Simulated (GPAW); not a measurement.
# YSi₂: near-edge structure at the Si K edge

YSi₂, hexagonal, space group P6/mmm (No. 191); a = 3.850 Å and c = 4.140 Å. Nearest to the absorbing atom are three Si at 2.22 Å. GPAW gave the spectrum, with LDA and dipole transitions into the empty bands. One of the 18 atoms of the repeated cell carries a core hole, and the excited electron sits in the lowest empty state. Each line is drawn as a Gaussian of 0.9 eV full width that widens to 3.5 eV at 25 eV.

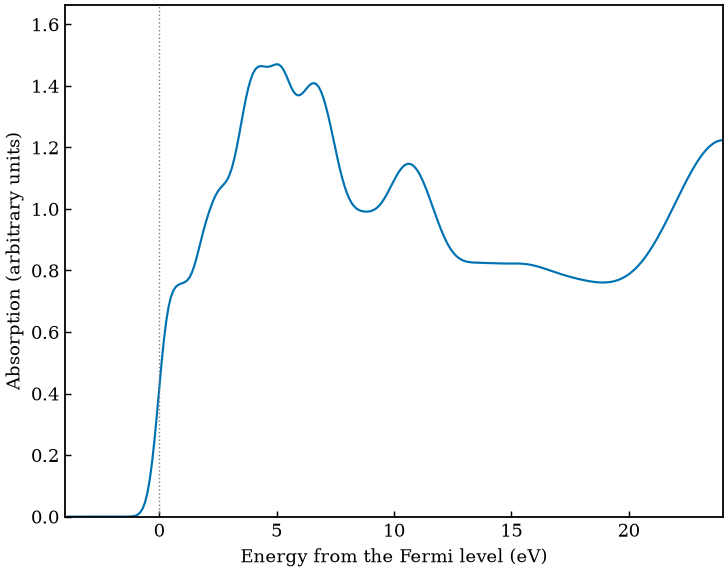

**Which states does this edge probe?** Since the electron starts in a 1s level, only empty states of p character at the Si atom show.

**At what energy does the curve first reach half of its greatest height?** At about 0.6 eV.

The cell is small for a core hole: its images are 6.7 Å away.

Values given without a source come from calculations.

Measured cost of the runs behind these results (GPAW, LDA, YSi2, cutoff 430 eV), all on 4 MPI ranks of Arm Neoverse V1, shared host:

| run | atoms | k-mesh | spectrum's k-mesh | empty bands | core hole | wall time |
| --- | --- | --- | --- | --- | --- | --- |
| SCF | 3 | 7×7×6 | – | – | – | 6.8 s |
| core-level spectrum | 18 | 4×4×3 | 5×5×4 | 222 | XCH | 12 min |
